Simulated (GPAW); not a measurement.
# X-ray absorption near the Ti K edge of BaTiO₃ beside the emission into the same level

BaTiO₃ in the cubic space group Pm3̄m, a = 4.006 Å. Nearest to the absorbing atom are six O at 2.00 Å. The Ti K edge was computed with LDA in GPAW, from dipole transitions into the empty bands. The core level stays filled, so the final states are those of the ground state. The lines are broadened by a Gaussian of 0.94 eV full width that widens to 3.5 eV at 25 eV.

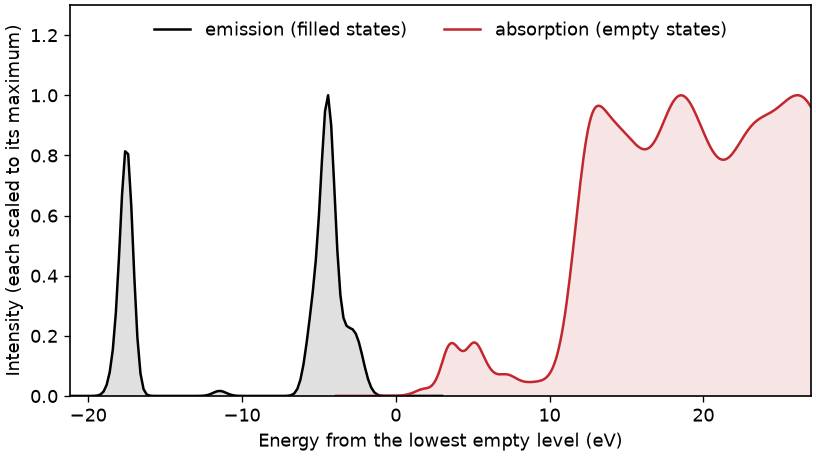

The emission is strongest 4.4 eV below the lowest empty level, the absorption 26.1 eV above it. Between them lies the band gap, 1.7 eV on the mesh used (too small, as usual with LDA). Both parts show the p character at the Ti atom: emission that of the filled bands, absorption that of the empty ones. Such bands belong to the neighbours as well. Quadrupole transitions into the 3d states, which add to the pre-edge, are left out. The missing core hole would change the absorption, in the first few eV most of all. BaTiO₃ takes this structure only under other conditions, such as another temperature or pressure, or with additions.

Run times and hardware (GPAW, LDA, BaTiO3, 5 atoms, k-mesh 6×6×6, cutoff 500 eV), all on 4 MPI ranks of Arm Neoverse V2, shared host:

| run | spectrum's k-mesh | empty bands | wall time |
| --- | --- | --- | --- |
| SCF | – | – | 7 s |
| core-level spectrum | 6×6×6 | 47 | 14 s |
